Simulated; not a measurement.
**Single-point calculation, with input and output: InAs**

InAs (Fm-3m, 4 atoms in the cell), computed with DFT LDA, scalar-relativistic, plane waves, PAW, no spin polarisation.

The structure derives from a Materials Project entry. Figures and captions count atoms from 1; the log counts them from 0 in places.

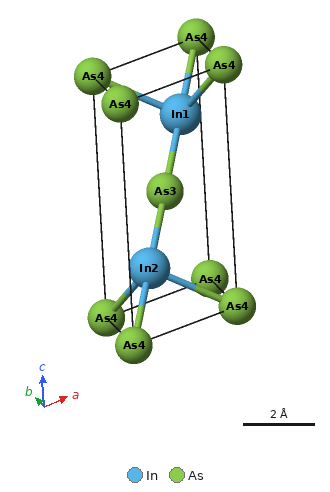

Fig. 1: The structure (ball-and-stick view of the cell of the calculation, seen slightly off an axis; atoms are numbered from 1 in the order of the input).

## Key numbers

| quantity | value |
| --- | --- |
| outcome | converged |
| space group (tolerance 0.01 Å) | Fm-3m (225) |
| electrons treated | 56 |
| free energy | −20461.9705 eV |
| Fermi energy | 10.708 eV |
| gap on the k-point mesh | none (metallic) |
| pressure | −0.02 GPa |
| largest force (length of the vector) | under 0.001 eV/Å |
| hardware | 2 threads of Arm Neoverse N1, 98 GiB of memory available, shared host |
| wall time | 2.7 min (CPU time 5.4 min) |
| peak memory | 1.7 GiB |

Warnings of the run: the k-point mesh lowers the symmetry that the run can use.

## The input
```yaml
crystal:
  lattice:
    - [0.0, -2.8006407273, -2.8006407273]
    - [-2.8006407273, 0.0, -2.8006407273]
    - [2.8006407273, 2.8006407273, -5.6012814547]
  atoms:
    - { symbol: In, position: [0.75, 0.75, 0.75] }
    - { symbol: In, position: [0.25, 0.25, 0.25] }
    - { symbol: As, position: [0.5, 0.5, 0.5] }
    - { symbol: As, position: [0.0, 1.0, 0.0] }
basis:
  ecutwfc: 420
kpoints:
  mp_grid: { grid: [15, 15, 14] }
hamiltonian:
  xc: lda
  pseudopotentials: { kind: paw }
scf:
  occupations: { method: gaussian, width: 0.15 }
output:
  forces: true
  stress: true
  eigenvalues: true
  write_density: true
  write_potential: true
  elf: true
  volumetric_format: npy
```

Run as:
```bash
dft run input.yaml --threads 2 --pin off --max-ram 4096MiB --backend cpu --events-out ev --progress --plain --runs-dir out
```

## Log
```
Warning: crystal.symmetry: narrowed to the stabiliser of the k-point mesh — unitary ops 24 → 8; excluded 16 operations that carry a point of the 15×15×14 mesh (shift [0, 0, 0]) off the mesh (the run samples exactly the mesh kpoints.mp_grid names, as under crystal.symmetry.detect: false, and its converged state has the mesh's symmetry, not the crystal's; ε∞, the Born charges and the force constants of a linear response (`dielectric:` by the response, `phonons.method: dfpt`) are averaged over those of the crystal's operations that the state keeps within a tolerance, where `mesh_tensors`, `unaveraged_element` or `gamma_mean_max_change_ev_ang2` stands beside them; a row that `dielectric.field_direction` solves alone is averaged likewise, with nothing beside; a Γ-centred mesh of equal divisions is mapped onto itself by every operation and keeps the whole group, as does a half-shifted one under kpoints.further_shifts: images)
Engine: dft, aarch64-unknown-linux-gnu
Pseudopotentials: kind: paw
Pseudopotential: In, paw, valence charge 13, recommended cutoff 420 eV (normal), In.paw
Pseudopotential: As, paw, valence charge 15, recommended cutoff 420 eV (normal), As.paw
Functional definition: SPW92
  exchange = slater_x
  correlation = pw_c
Crystal: 4 atoms, lattice volume = 87.868 Å³
Basis set: ecut = 420 eV, 1731 PW (Γ)
Bands: 34, of which v1, the nominal top of the filled ones, is band 28 counted from 1 (27 counted from 0)
Symmetry: 8 space group operations
k-points: 848 of 3150
Non-local potential: In, projectors of the file, l = 0: 2, l = 1: 2, l = 2: 2, l = 3: 2
Non-local potential: As, projectors of the file, l = 0: 2, l = 1: 2, l = 2: 3, l = 3: 1
PAW form: soft (Blöchl's): semilocal exchange-correlation on the pseudo side does not see the compensation charge
PAW frozen core: In, regenerated for the run's functional, and the local potential with it (the file was generated under x = pbe(κ = 0.804, μ = 0.2195149727645171), c = pbe(β = 0.06672455060314922))
PAW frozen core: As, regenerated for the run's functional, and the local potential with it (the file was generated under x = pbe(κ = 0.804, μ = 0.2195149727645171), c = pbe(β = 0.06672455060314922))
PAW one-centre angular grid: In, 590 points (default); XC on 64 Gauss nodes
PAW one-centre angular grid: As, 590 points (default); XC on 64 Gauss nodes
Initial density: superposition of atomic densities (neutral atoms: chi_scale 0, normalization atom), corrected by the library's trained network
Initial wavefunctions: pseudopotential atomic-orbital guess
Functional: x = slater, c = lda
SCF iter   1: F=—  HF=-20461.984782 eV  |F-HF|=—  |Δ(HF+E_count)|=         —  Δρ=8.18e-3  dr2=3.90e-2  ethr=1.77e-3  ⟨swp⟩=6.0  Hψ=120588  notcnv=0
preconditioner: auto → Kerker (q_TF=auto, 2.531 Å⁻¹)  [metal: Δε(μ)=0.002 eV  Ē_g=14.014 eV  σ=0.150 eV  W_gap=0.01  n_scr=28 (ndim 8)  ℏωp=23.8 eV  f_vac=0.000  D(μ)=2.27/eV (n_scr^D=16)]
SCF iter   2: F=—  HF=-20461.974068 eV  |F-HF|=—  |Δ(HF+E_count)|=   1.07e-2  Δρ=4.22e-3  dr2=1.17e-2  ethr=6.96e-5  ⟨swp⟩=2.0  Hψ=52078  notcnv=0
SCF iter   3: F=—  HF=-20461.970729 eV  |F-HF|=—  |Δ(HF+E_count)|=   3.34e-3  Δρ=8.47e-4  dr2=8.02e-4  ethr=2.08e-5  ⟨swp⟩=2.5  Hψ=43628  notcnv=0  defer=2
SCF iter   4: F=—  HF=-20461.970537 eV  |F-HF|=—  |Δ(HF+E_count)|=   1.93e-4  Δρ=2.69e-4  dr2=5.68e-5  ethr=1.43e-6  ⟨swp⟩=2.0  Hψ=51555  notcnv=0  defer=2
SCF iter   5: F=—  HF=-20461.970513 eV  |F-HF|=—  |Δ(HF+E_count)|=   2.33e-5  Δρ=6.94e-5  dr2=4.03e-6  ethr=1.01e-7  ⟨swp⟩=2.0  Hψ=49526  notcnv=0  defer=2
SCF iter   6: F=-20461.970513 eV  HF=-20461.970513 eV  |F-HF|=2.95e-8  |Δ(HF+E_count)|=   4.63e-7  Δρ=1.21e-5  dr2=8.52e-8  ethr=1.79e-10  ⟨swp⟩=10.9  Hψ=221652  notcnv=0
SCF 1 converged in 6 iterations: F = -20461.970513 eV  dr2 = 8.52e-8
  greatest PAW one-centre occupation: 0.999 electrons in one spin orbital (limit 2), on the As atom at site 3 (counted from 0), in its partial waves of l = 2
```

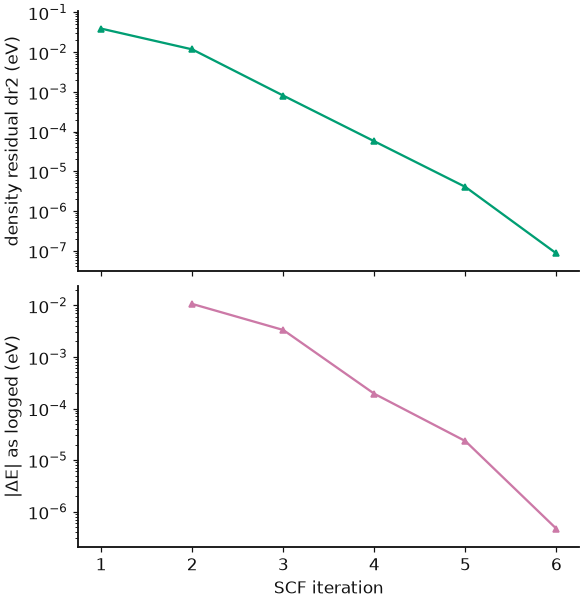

Fig. 2: Convergence of the self-consistent field: density residual dr2 and size of the energy change against the SCF iteration. The residual falls at every step.

```
SCF converged after 6 iterations
Free energy (F): -20461.970513 eV
Harris-Foulkes:  -20461.970513 eV  (|F-HF|=2.95e-8)
Internal energy: -20461.944811 eV  (E = F + TS)
E sigma→0 (E₀):  -20461.957662 eV
Entropy (-TS):   -0.025702 eV (-6.425 meV/atom)
Fermi energy:    10.707541 eV
--- Per-component energies (eV) ---
  E_band       = -471.677074
  E_kinetic    = 696.837487
  E_local      = -5361.662417  (includes V_loc(G=0)·N_el)
  E_nonlocal   = -590.593259
  E_hartree    = 2649.305723
  E_xc         = -586.795810
  E_vxc        = -363.643703  (∫ρ·V_xc dr)
  E_paw        = -11537.243424  (= ΣΔE_a)
  E_vpaw       = -151.221779  (= ΣTr[D̂ρ^β])
  E_aug_tail   = 0.000066  (compensation charges beyond the density's cutoff)
  E_ewald      = -5736.512710
  E_core_change = 4.719533  (= ΣΔE_core)
  E_smearing   = -0.025702  (= −TS)
  E_closure    = 0.000000  (closes the sum)
  Σ components = -20461.970513   (vs F -20461.970513, Δ=0.00e0)
--- Forces (eV/Å), atoms counted from 1 ---
  atom   1  In     0.00000000     0.00000000     0.00000000
  atom   2  In     0.00000000     0.00000000     0.00000000
  atom   3  As    -0.00000000    -0.00000000     0.00000000
  atom   4  As     0.00000000    -0.00000000     0.00000000
  max |Σ_I F_I| component: 1.58e-30 eV/Å
--- Stress (GPa, compression-positive) ---
       -0.025760      -0.051845       0.048181
       -0.051845      -0.025760       0.048181
        0.048181       0.048181      -0.021385
  P = ⅓ Tr σ = -0.0243 GPa (-0.243 kbar)
--- Band table (eV; the first three rows and the last of 848) ---
  k-point 0: bands = ["-24.5798", "-24.5798", "-24.5791", "-24.5791", "-24.5717", "-24.5712", "-24.5708", "-24.5708", "-24.5697", "-24.5697", "-3.6782", "-3.6782", "-3.6074", "-3.6074", "-3.5956", "-3.5813", "-3.5813", "-3.5813", "-3.5083", "-3.5082", "-1.9836", "-0.0647", "3.7380", "10.4276", "10.4760", "10.4772", "10.4772", "10.9597", "10.9597", "12.8554", "13.9793", "13.9793", "15.5447", "18.0748"]
  k-point 1: bands = ["-24.5798", "-24.5798", "-24.5791", "-24.5791", "-24.5717", "-24.5712", "-24.5708", "-24.5708", "-24.5698", "-24.5697", "-3.6773", "-3.6773", "-3.6081", "-3.6081", "-3.5953", "-3.5813", "-3.5806", "-3.5806", "-3.5092", "-3.5092", "-1.9682", "-0.1094", "3.8107", "9.8642", "10.4800", "10.4800", "10.9479", "10.9480", "11.0152", "12.8673", "14.0191", "14.0191", "15.5550", "17.8217"]
  k-point 2: bands = ["-24.5798", "-24.5798", "-24.5792", "-24.5791", "-24.5717", "-24.5712", "-24.5708", "-24.5707", "-24.5698", "-24.5698", "-3.6746", "-3.6746", "-3.6102", "-3.6102", "-3.5946", "-3.5815", "-3.5785", "-3.5785", "-3.5121", "-3.5120", "-1.9223", "-0.2333", "4.0184", "9.2623", "10.4885", "10.4885", "10.9148", "10.9148", "11.5424", "12.9015", "14.1361", "14.1361", "15.5857", "17.4087"]
  k-point 847: bands = ["-24.5798", "-24.5798", "-24.5791", "-24.5791", "-24.5710", "-24.5710", "-24.5700", "-24.5700", "-24.5692", "-24.5692", "-3.8323", "-3.8323", "-3.6217", "-3.6217", "-3.5907", "-3.5907", "-3.5239", "-3.5239", "-3.4958", "-3.4958", "0.4313", "0.4313", "4.8372", "4.8372", "7.8458", "7.8458", "8.8144", "8.8144", "11.4762", "11.4762", "15.8281", "15.8281", "16.8807", "16.8807"]
```

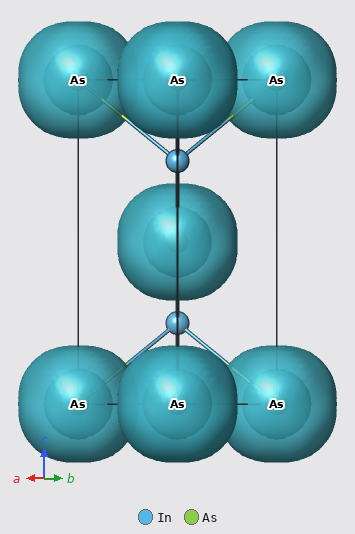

Fig. 3: Isosurface of the electron localisation function at 0.6 (cyan), seen along [110]. Core shells and regions of very low density are left out. Sticks mark near contacts. The outline is the calculation cell. Values along the shortest contacts: In–As (2.80 Å): the ELF is about 0.45 at the midpoint. In a PAW calculation such maps are meaningful between the atoms, not at the nuclei.

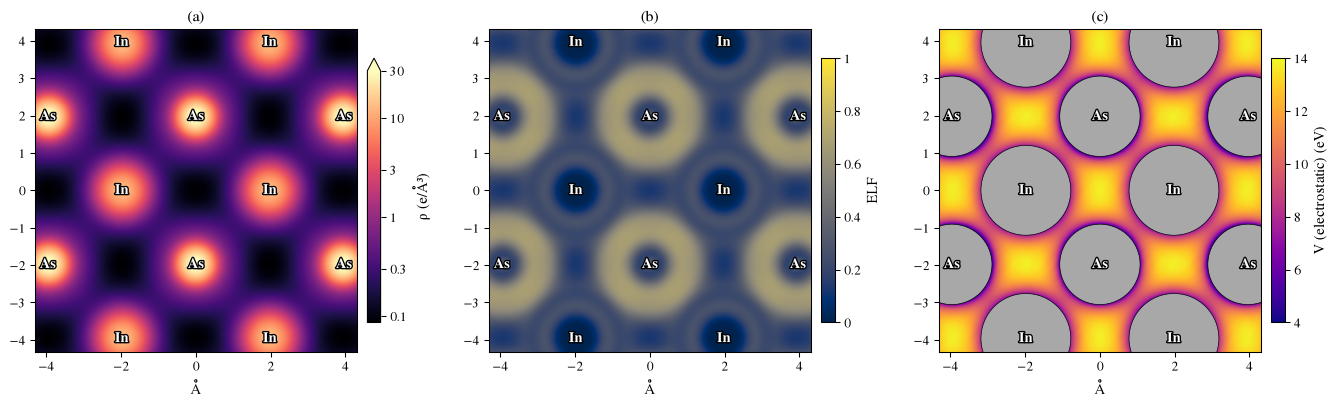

Fig. 4: (a) valence charge density (pseudo); (b) ELF; (c) electrostatic potential energy of an electron on the (011̄) plane of the calculation cell. Grey discs, where drawn, cover atomic cores. The section cuts through In and As sites. In–As (2.80 Å): ρ is about 0.29 e/Å³ halfway; the ELF is about 0.45 at the midpoint. Away from the nuclei the density in this plane falls to 0.09 e/Å³ at its lowest. Outside the cores the potential energy rises away from the atoms and is highest about 2.0 Å from the nearest atoms; outside the discs it spans about 9 eV, and its zero is arbitrary.
